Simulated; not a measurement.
# Levels of theory for the phonons of InP (F-43m)

Aim: how much do the phonons of InP (F-43m) hang on the functional and the potentials, and what does each cost?

Program: an electronic-structure code. Level of theory: DFT LDA, scalar-relativistic, plane waves, PAW; PAW set soft_1, in the first sound run; inputs show where later runs differ. Results are calculated unless marked as measured.

**Measured values to reproduce.**

“Effect of the Indentation Load on the Raman Spectra of the InP Crystal” (2022, pmc:9331096) reports for InP, zinc blende (B3), by confocal micro-Raman, 532 nm (undoped (001) wafer, vertical gradient freeze, not indented): Raman mode (TO) 306.9 ± 0.3 cm⁻¹ [TO mode is forbidden in backscattering from a (001) surface, so the line is weak].

Report form: the programs' logs are mostly left out.

The database entry behind the starting cell differs from later determinations by our own check (0.1 to 0.3 % short, probably kX units), so it need not match the best structure at ambient conditions.

In doubt: the program warns that the response may not be converged on this k-mesh (steps 4, 6, 8, 10), which bears on the force constants and all frequencies.

## Step 1: Starting point

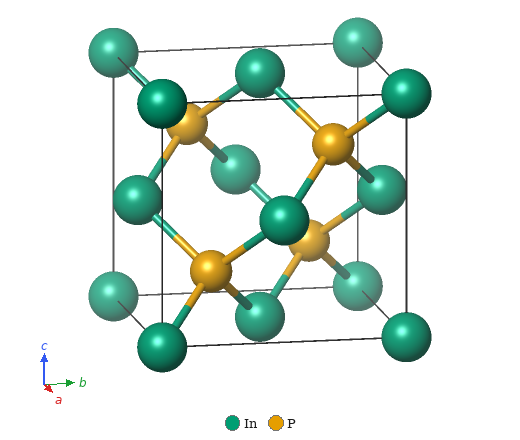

The starting structure, seen slightly off an axis (indium teal, phosphorus orange). This picture shows the conventional cell, with its axes. Bonds to atoms that aren't drawn are left out. Some periodic images of atoms are drawn too.

## Step 2: Bringing the structure to rest

Harmonic phonons are second derivatives at a point where the forces vanish, and they are wanted at zero stress, so atoms and cell are relaxed first.

The input, input.yaml:

```yaml
crystal:
  lattice:
    - [0.0, 2.9305, 2.9305]
    - [2.9305, 0.0, 2.9305]
    - [2.9305, 2.9305, 0.0]
  atoms:
    - { symbol: In, position: [0.0, 0.0, 0.0] }
    - { symbol: P, position: [0.25, 0.25, 0.25] }
kpoints:
  mp_grid: { grid: [10, 10, 10] }
hamiltonian:
  xc: lda
  pseudopotentials: { kind: paw, paw: { folder: soft_1 }, xc_functional: pbe }
scf:
  occupations: { method: gaussian, width: 0.02 }
output:
  forces: true
  stress: true
  eigenvalues: true
relax:
  adjacent_minimum: "off"
  f_tol: 0.005
  max_steps: 80
  cell: { stress_tol: 0.05 }
```

On the command line:

```console
$ dft run input.yaml --threads 4 --pin off --max-ram 16384MiB --backend cpu --events-out ev --progress --plain --runs-dir out
```

The job ended after 3.8 s (4 threads of Arm Neoverse V2, shared host; peak memory 0.34 GiB; 14 s of CPU time).

Step by step:

```
step  energy less that of the first step (eV)  largest force component (eV/Å)  pressure (GPa)  volume (Å³)
   1                                   0.0000                          0.0000           -1.20        50.33
   2                                  -0.0034                          0.0000            0.19        49.32
   3                                  -0.0034                          0.0000           -0.01        49.46
  4*                                  -0.0033                          0.0000           -0.01        49.46
```

Relaxation steps marked * repeat the geometry before them on a plane-wave basis chosen anew for their cell, so energy and pressure can jump there.

Forces are held to the 24 operations that the run works with; a distortion that breaks them can't arise in this run.

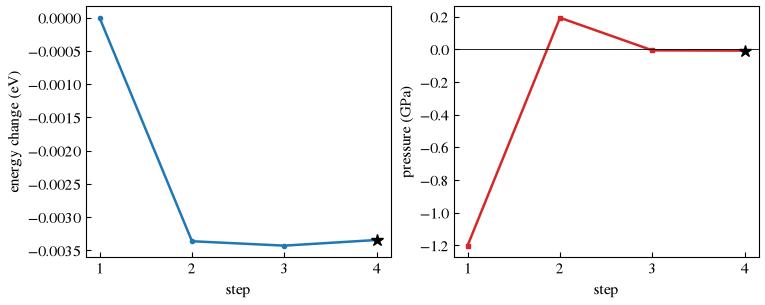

Energy and pressure along the relaxation. Stars mark steps on a basis chosen anew.

| conventional cell, symmetrised | before | after | change |
| --- | --- | --- | --- |
| a (Å) | 5.861 | 5.827 | -0.6 % |
| b (Å) | 5.861 | 5.827 | -0.6 % |
| c (Å) | 5.861 | 5.827 | -0.6 % |
| volume (Å³/atom) | 25.17 | 24.73 | -1.7 % |

The relaxed structure:

```xyz
2
Lattice="0.0000 2.9135 2.9135 2.9135 0.0000 2.9135 2.9135 2.9135 0.0000" Properties=species:S:1:pos:R:3 pbc="T T T"
In    0.0000    0.0000    0.0000
P     1.4567    1.4567    1.4567
```

Numbers from this step:

```yaml
pressure: -0.007792 GPa
gap_on_the_k_mesh: 0.5747 eV
volume_per_atom: 24.73 Å³
direct_gap_on_mesh: 0.5747 eV
```

In this step the volume went from 25.17 to 24.73 Å³/atom.

## Step 3: Tight relaxation, k-mesh 12×12×12

Phonons need a cell at rest on their own settings, so the relaxation is repeated with tight tolerances on forces and stress on the k mesh and occupations of the first response run.

input.yaml, the sections that differ from step 2:

```yaml
crystal:
  lattice:
    - [0.0, 2.9134907638, 2.9134907638]
    - [2.9134907638, 0.0, 2.9134907638]
    - [2.9134907638, 2.9134907638, 0.0]
  atoms:
    - { symbol: In, position: [0.0, 0.0, 0.0] }
    - { symbol: P, position: [0.25, 0.25, 0.25] }
kpoints:
  mp_grid: { grid: [12, 12, 12] }
scf:
  occupations: { method: fixed }
relax:
  adjacent_minimum: "off"
  f_tol: 0.001
  max_steps: 60
  cell: { stress_tol: 0.01 }
# hamiltonian, output: as in step 2
```

It took 3.1 s on 4 threads; peak memory 0.35 GiB; 11 s of CPU time.

Little changed from the start: no atom moved by 0.005 Å and no cell edge by 0.1 %.

This step gave:

* pressure: -0.003771 GPa
* gap on the k-mesh: 0.5749 eV
* direct gap on mesh: 0.5749 eV

The forces vanish by symmetry and the pressure is -0.004 GPa, within the tolerances set. The cell now holds 24.73 Å³/atom.

## Step 4: A first phonon run

The phonons are first tried on the mesh that the gap suggested.

Changes to input.yaml since step 3:

```diff
@@ -16,9 +16,7 @@
 output:
-  forces: true
-  stress: true
   eigenvalues: true
-relax:
-  adjacent_minimum: "off"
-  f_tol: 0.001
-  max_steps: 60
-  cell: { stress_tol: 0.01 }
+phonons:
+  method: dfpt
+  dielectric: true
+  rigid_motions: translations
+  raman: true
```

It took 3 min on 4 threads; peak memory 1.6 GiB.

Numbers from this step:

```
sum-rule residual before enforcement                    : 1.13e-4 eV/Å²
miss of the charge sum rule                             : 7.42e-4 e
estimated error of the dielectric tensor                : 0.03499
estimated error of the Born charges                     : 0.01424 e
point group                                             : -43m
highest optical mode at the zone centre (no LO-TO term) : 303.6 cm⁻¹
lowest optical zone-centre mode                         : 303.6 cm⁻¹
mean high-frequency dielectric constant                 : 11.64
largest Born charge (third of the trace)                : 2.464 e
mean static dielectric constant                         : 14.33
top of the zone-centre spectrum with the field          : 336.8 cm⁻¹
```

The highest optical mode at Γ without the field comes at 303.6 cm⁻¹, but the log warns of the mesh: “the force constants stand on the 12×12×12 k-mesh, whose period is 9.91 times the interband length at k = (0.0000, 0.0000, 0.0000), direct gap 0.575 eV, under 14: take them and everything formed from them as unconverged”.

## Step 5: Relaxing to small forces for the phonons, k-mesh 20×20×20

The k mesh is raised to 20×20×20 since a zone-centre run on the first mesh warned that it was too coarse for the force constants, and the cell is relaxed again on it.

input.yaml, the sections that differ from step 4:

```yaml
kpoints:
  mp_grid: { grid: [20, 20, 20] }
output:
  forces: true
  stress: true
  eigenvalues: true
relax:
  adjacent_minimum: "off"
  f_tol: 0.001
  max_steps: 60
  cell: { stress_tol: 0.01 }
# crystal, hamiltonian, scf: as in step 4
# phonons: removed
```

It took 10 s on 4 threads; peak memory 0.49 GiB.

Little changed from the start: no atom moved by 0.005 Å and no cell edge by 0.1 %.

Numbers from this step:

```
pressure           : -3.00e-4 GPa
gap on the k-mesh  : 0.5750 eV
direct gap on mesh : 0.5750 eV
```

The forces vanish by symmetry and the pressure is 0.000 GPa, within the tolerances set. The cell now holds 24.73 Å³/atom.

## Step 6: Phonons at this level, cutoff 420 eV, k-mesh 20×20×20

Phonons at the base level, against which the other rungs are read.

Changes to input.yaml since step 5:

```diff
@@ -16,9 +16,7 @@
 output:
-  forces: true
-  stress: true
   eigenvalues: true
-relax:
-  adjacent_minimum: "off"
-  f_tol: 0.001
-  max_steps: 60
-  cell: { stress_tol: 0.01 }
+phonons:
+  method: dfpt
+  dielectric: true
+  rigid_motions: translations
+  raman: true
```

Elapsed: 11 min, on 4 threads; peak memory 4.4 GiB; 44 min of CPU time.

This step gave:

- sum-rule residual before enforcement: 1.20e-4 eV/Å²
- miss of the charge sum rule: 7.54e-4 e
- estimated error of the dielectric tensor: 0.03477
- estimated error of the Born charges: 0.01422 e

Without the LO-TO term. Patterns of degenerate modes are one choice out of their space. The modes at Γ (shares of kinetic energy by element, %):

```csv
mode,frequency (cm⁻¹),symmetry,In %,P %
1,0.0,acoustic,79,21
2,0.0,acoustic,79,21
3,0.0,acoustic,79,21
4,303.6,T2,21,79
5,303.6,T2,21,79
6,303.6,T2,21,79
```

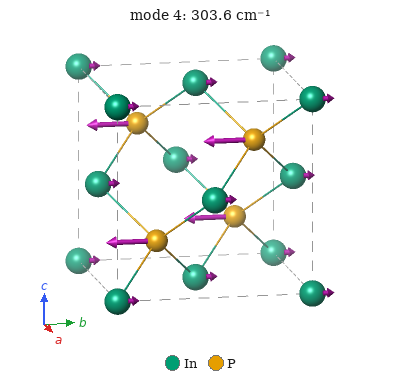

Displacement patterns of mode 4 at Γ; arrows are exaggerated. Bonds to atoms that aren't drawn are left out. Some periodic images of atoms are drawn too.

Optical modes at the zone centre, without and with the macroscopic field of the longitudinal modes; each column is sorted by frequency, so a row need not hold one and the same mode. Modes with and without the field, by row:

| rank among optical modes | no field (cm⁻¹) | q along (1, 0, 0) (cm⁻¹) |
| --- | --- | --- |
| 1 | 303.6 | 303.6 |
| 2 | 303.6 | 303.6 |
| 3 | 303.6 | 336.8 |

High-frequency dielectric tensor:

```
11.64  0.00  0.00
 0.00 11.64  0.00
 0.00  0.00 11.64
```

Born charge (rows field, columns displacement) (e), principal values of the symmetric part by kind of site:

```
atom  atoms with these values    low  middle   high   mean
 In1                        1   2.46    2.46   2.46   2.46
  P2                        1  -2.46   -2.46  -2.46  -2.46
```

In full for P2:

```
-2.46  0.00  0.00
 0.00 -2.46  0.00
 0.00  0.00 -2.46
```

Transverse modes. Infrared lines, with heights relative to the strongest:

| position (cm⁻¹) | label | relative intensity |
| --- | --- | --- |
| 304 | T2 | 100 |

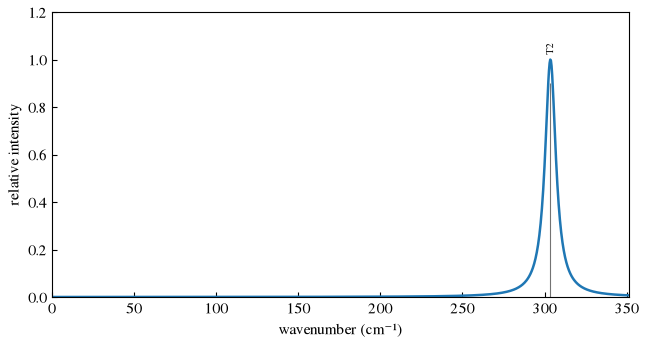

The infrared spectrum, broadened with Lorentzians of width 8 cm⁻¹; bars mark the lines.

Activity x (w_L - w)^4 (n + 1)/w, 532 nm, 300 K; the tensors are static ones, while 532 nm light lies above the computed direct gap, where resonance would change the heights; modes without the macroscopic field alone. Lines of the Raman spectrum (strongest = 100):

| position (cm⁻¹) | label | relative intensity |
| --- | --- | --- |
| 304 | T2 | 100 |

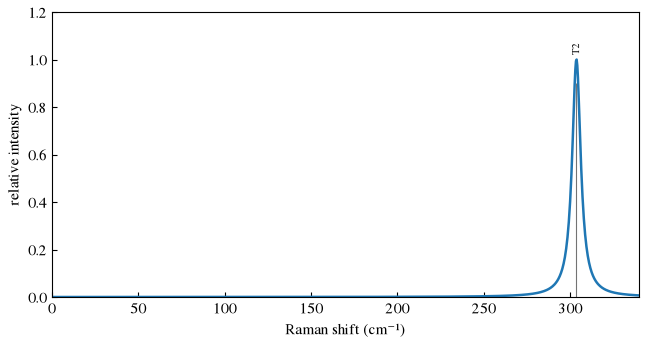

The Raman spectrum, broadened with Lorentzians of width 6 cm⁻¹; bars mark the lines.

The highest optical mode at Γ without the field is now 303.6 cm⁻¹, -0.0 cm⁻¹ against the first mesh.

The log warns of the k mesh: “the force constants stand on the 20×20×20 k-mesh, whose period is 11.28 times the interband length at k = (0.0000, 0.0000, 0.0000), direct gap 0.575 eV, under 14: take them and everything formed from them as unconverged”.

## Step 7: Relaxation at the next level, cutoff 420 eV, k-mesh 20×20×20

PBE is the common GGA; it tends to give cells a little large. The cell is relaxed at this level first, starting from the base cell; the level goes from LDA, PAW; PAW set soft_1 to PBE, PAW; PAW set soft_1.

This step: DFT PBE, scalar-relativistic, plane waves, PAW; PAW set soft_1.

input.yaml, the sections that differ from step 6:

```yaml
hamiltonian:
  xc: pbe
  pseudopotentials: { kind: paw, paw: { folder: soft_1 } }
output:
  forces: true
  stress: true
  eigenvalues: true
relax:
  adjacent_minimum: "off"
  f_tol: 0.001
  max_steps: 60
  cell: { stress_tol: 0.01 }
# crystal, kpoints, scf: as in step 6
# phonons: removed
```

Run time: 23 s. Hardware: 4 threads; peak memory 0.5 GiB.

Step by step:

| step | energy less that of the first step (eV) | largest force component (eV/Å) | pressure (GPa) | volume (Å³) |
| --- | --- | --- | --- | --- |
| 1 | 0.0000 | 0.0000 | 4.71 | 49.46 |
| 2 | -0.0470 | 0.0000 | -0.36 | 53.25 |
| 3 | -0.0474 | 0.0000 | -0.04 | 52.96 |
| 4 | -0.0474 | 0.0000 | 0.00 | 52.93 |
| 5* | -0.0478 | 0.0000 | 0.00 | 52.93 |

Relaxation steps marked * repeat the geometry before them on a plane-wave basis chosen anew for their cell, so energy and pressure can jump there.

Forces are held to the 24 operations that the run works with; a distortion that breaks them can't arise in this run.

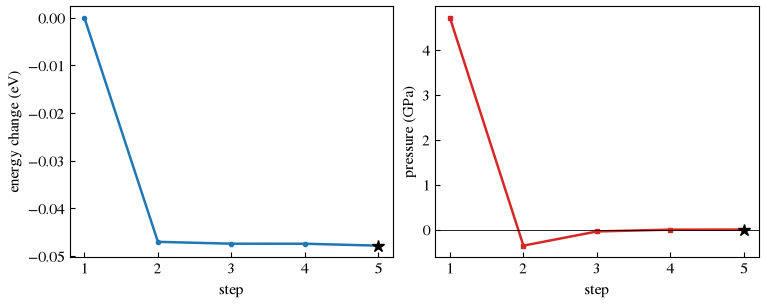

Energy and pressure along the relaxation. Stars mark steps on a basis chosen anew.

```csv
"conventional cell, symmetrised",before,after,change
a (Å),5.827,5.960,+2.3 %
b (Å),5.827,5.960,+2.3 %
c (Å),5.827,5.960,+2.3 %
volume (Å³/atom),24.73,26.46,+7.0 %
```

The relaxed structure:

```xyz
2
Lattice="0.0000 2.9800 2.9800 2.9800 0.0000 2.9800 2.9800 2.9800 0.0000" Properties=species:S:1:pos:R:3 pbc="T T T"
In    0.0000    0.0000    0.0000
P     1.4900    1.4900    1.4900
```

This step gave:

* pressure: -3.48e-4 GPa
* gap on the k-mesh: 0.4402 eV
* volume per atom: 26.46 Å³
* direct gap on mesh: 0.4402 eV

The volume is 26.46 Å³/atom, +7.0 % against the base level.

## Step 8: Phonons at this level, cutoff 420 eV, k-mesh 20×20×20 (run 2)

Phonons at this level's own cell.

input.yaml, the sections that differ from step 7:

```yaml
crystal:
  lattice:
    - [0.0, 2.9799790871, 2.9799790871]
    - [2.9799790871, 0.0, 2.9799790871]
    - [2.9799790871, 2.9799790871, 0.0]
  atoms:
    - { symbol: In, position: [0.0, 0.0, 0.0] }
    - { symbol: P, position: [0.25, 0.25, 0.25] }
output:
  eigenvalues: true
phonons:
  method: dfpt
  dielectric: true
  rigid_motions: translations
# kpoints, hamiltonian, scf: as in step 7
# relax: removed
```

It took 2.5 min on 4 threads; peak memory 3 GiB; 9.8 min of CPU time.

The highest optical mode at the zone centre (no LO-TO term) is 284.1 cm⁻¹, -19.5 cm⁻¹ against the base run, at a volume +7.0 % from the base.

The log warns of the k mesh: “the force constants stand on the 20×20×20 k-mesh, whose period is 10.48 times the interband length at k = (0.0000, 0.0000, 0.0000), direct gap 0.440 eV, under 14: take them and everything formed from them as unconverged”.

## Step 9: Relaxation at the next level, cutoff 420 eV, k-mesh 20×20×20 (run 2)

PBE is the common GGA; it tends to give cells a little large. A dispersion correction is added, which pulls weakly bound parts together and so changes the cell and the soft modes. The cell is relaxed at this level first, starting from the base cell; the level goes from LDA, PAW; PAW set soft_1 to PBE+D3(BJ), PAW; PAW set soft_1. More than one thing changes, so a shift can't be laid on one alone.

This step: DFT PBE+D3(BJ), scalar-relativistic, plane waves, PAW; PAW set soft_1.

The input, input.yaml:

```yaml
crystal:
  lattice:
    - [0.0, 2.9134907638, 2.9134907638]
    - [2.9134907638, 0.0, 2.9134907638]
    - [2.9134907638, 2.9134907638, 0.0]
  atoms:
    - { symbol: In, position: [0.0, 0.0, 0.0] }
    - { symbol: P, position: [0.25, 0.25, 0.25] }
kpoints:
  mp_grid: { grid: [20, 20, 20] }
hamiltonian:
  xc: pbe
  dispersion: d3bj
  pseudopotentials: { kind: paw, paw: { folder: soft_1 } }
scf:
  occupations: { method: fixed }
output:
  forces: true
  stress: true
  eigenvalues: true
relax:
  adjacent_minimum: "off"
  f_tol: 0.001
  max_steps: 60
  cell: { stress_tol: 0.01 }
```

Wall time 23 s (4 threads); peak memory 0.5 GiB.

Step by step:

| step | energy less that of the first step (eV) | largest force component (eV/Å) | pressure (GPa) | volume (Å³) |
| --- | --- | --- | --- | --- |
| 1 | 0.0000 | 0.0000 | 2.43 | 49.46 |
| 2 | -0.0123 | 0.0000 | -0.24 | 51.39 |
| 3 | -0.0125 | 0.0000 | -0.01 | 51.20 |
| 4 | -0.0125 | 0.0000 | 0.00 | 51.19 |
| 5* | -0.0127 | 0.0000 | 0.00 | 51.19 |

Relaxation steps marked * repeat the geometry before them on a plane-wave basis chosen anew for their cell, so energy and pressure can jump there.

Forces are held to the 24 operations that the run works with; a distortion that breaks them can't arise in this run.

| conventional cell, symmetrised | before | after | change |
| --- | --- | --- | --- |
| a (Å) | 5.827 | 5.894 | +1.2 % |
| b (Å) | 5.827 | 5.894 | +1.2 % |
| c (Å) | 5.827 | 5.894 | +1.2 % |
| volume (Å³/atom) | 24.73 | 25.60 | +3.5 % |

Final coordinates:

```xyz
2
Lattice="0.0000 2.9471 2.9471 2.9471 0.0000 2.9471 2.9471 2.9471 0.0000" Properties=species:S:1:pos:R:3 pbc="T T T"
In    0.0000    0.0000    0.0000
P     1.4735    1.4735    1.4735
```

The volume is 25.60 Å³/atom, +3.5 % against the base level.

## Step 10: Phonons at this level, cutoff 420 eV, k-mesh 20×20×20 (run 3)

input.yaml, the sections that differ from step 9:

```yaml
crystal:
  lattice:
    - [0.0, 2.9470811851, 2.9470811851]
    - [2.9470811851, 0.0, 2.9470811851]
    - [2.9470811851, 2.9470811851, 0.0]
  atoms:
    - { symbol: In, position: [0.0, 0.0, 0.0] }
    - { symbol: P, position: [0.25, 0.25, 0.25] }
output:
  eigenvalues: true
phonons:
  method: dfpt
  dielectric: true
  rigid_motions: translations
# kpoints, hamiltonian, scf: as in step 9
# relax: removed
```

Wall time 2.4 min (4 threads); peak memory 3.1 GiB; 9.1 min of CPU time.

The highest optical mode at the zone centre (no LO-TO term) is 296.6 cm⁻¹, -7.1 cm⁻¹ against the base run, at a volume +3.5 % from the base.

The log warns of the k mesh: “the force constants stand on the 20×20×20 k-mesh, whose period is 11.65 times the interband length at k = (0.0000, 0.0000, 0.0000), direct gap 0.622 eV, under 14: take them and everything formed from them as unconverged”.

## Step 11: Relaxation at the next level, cutoff 500 eV, k-mesh 20×20×20

The meta-GGA r2SCAN uses the kinetic energy density and often gives cells nearer experiment than a GGA. The cell is relaxed at this level first, starting from the base cell; the level goes from LDA, PAW; PAW set soft_1 to r2SCAN, PAW; PAW set soft_1, with a cutoff of 500 eV.

This step: DFT r2SCAN, scalar-relativistic, plane waves, PAW; PAW set soft_1.

The input, input.yaml:

```yaml
crystal:
  lattice:
    - [0.0, 2.9134907638, 2.9134907638]
    - [2.9134907638, 0.0, 2.9134907638]
    - [2.9134907638, 2.9134907638, 0.0]
  atoms:
    - { symbol: In, position: [0.0, 0.0, 0.0] }
    - { symbol: P, position: [0.25, 0.25, 0.25] }
kpoints:
  mp_grid: { grid: [20, 20, 20] }
hamiltonian:
  xc: r2scan
  pseudopotentials: { kind: paw, paw: { folder: soft_1 } }
scf:
  occupations: { method: fixed }
output:
  forces: true
  stress: true
  eigenvalues: true
relax:
  adjacent_minimum: "off"
  f_tol: 0.001
  max_steps: 60
  cell: { stress_tol: 0.01 }
```

Run time: 54 s. Hardware: 4 threads; peak memory 0.74 GiB.

Step by step:

| step | energy less that of the first step (eV) | largest force component (eV/Å) | pressure (GPa) | volume (Å³) |
| --- | --- | --- | --- | --- |
| 1 | 0.0000 | 0.0000 | 3.09 | 49.46 |
| 2 | -0.0186 | 0.0000 | -0.49 | 51.92 |
| 3 | -0.0192 | 0.0000 | -0.04 | 51.57 |
| 4 | -0.0192 | 0.0000 | 0.00 | 51.54 |
| 5* | -0.0193 | 0.0000 | 0.00 | 51.54 |

Relaxation steps marked * repeat the geometry before them on a plane-wave basis chosen anew for their cell, so energy and pressure can jump there.

Forces are held to the 24 operations that the run works with; a distortion that breaks them can't arise in this run.

| conventional cell, symmetrised | before | after | change |
| --- | --- | --- | --- |
| a (Å) | 5.827 | 5.908 | +1.4 % |
| b (Å) | 5.827 | 5.908 | +1.4 % |
| c (Å) | 5.827 | 5.908 | +1.4 % |
| volume (Å³/atom) | 24.73 | 25.77 | +4.2 % |

The relaxed structure:

```xyz
2
Lattice="0.0000 2.9538 2.9538 2.9538 0.0000 2.9538 2.9538 2.9538 0.0000" Properties=species:S:1:pos:R:3 pbc="T T T"
In    0.0000    0.0000    0.0000
P     1.4769    1.4769    1.4769
```

The volume is 25.77 Å³/atom, +4.2 % against the base level.

(Continued in part 2 of 2.)

[Logs are printed without paths, hosts, clocks, repeated set-up lines and the standing remarks that a program may print on its own settings, such as how far it seeks lower states.]

[Hosts, paths, dates, database ids (printed as entryN), source tags and the programs' standing remarks are cut or masked in the printed files.]
